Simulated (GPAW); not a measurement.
# Band structure of MgSe

MgSe in the cubic space group Fm3̄m, a = 5.451 Å. The bands below were taken from a PBE calculation by GPAW (a plane-wave cutoff of 450 eV). Dots are the computed points. Zero is the top of the valence band.

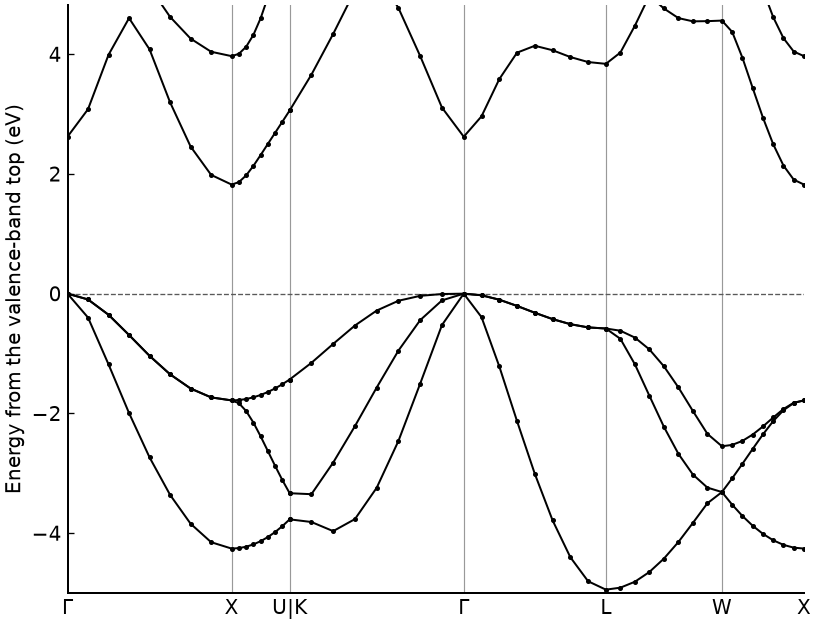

On the lines shown, the highest filled state is at Γ, the lowest empty one at X. That makes an indirect gap of 1.82 eV. Vertical transitions start at 2.62 eV, at Γ. The uppermost set of filled bands, three in number, spans 4.9 eV on these lines. PBE as a rule gives too small a gap, so the measured one is probably larger. The run leaves out spin–orbit coupling, which splits some of these bands by up to a few tenths of an eV.

Measured cost of this study's runs, whether or not they are used above (GPAW, PBE, MgSe, 2 atoms, cutoff 450 eV), all on 4 MPI ranks of Arm Neoverse V2, shared host:

| run | k-mesh | wall time |
| --- | --- | --- |
| SCF | 8×8×8 | 3.8 s |
| bands | – | 4.2 s |

Each time is that of one step. Some steps read the files of earlier runs, which need not all be listed here.
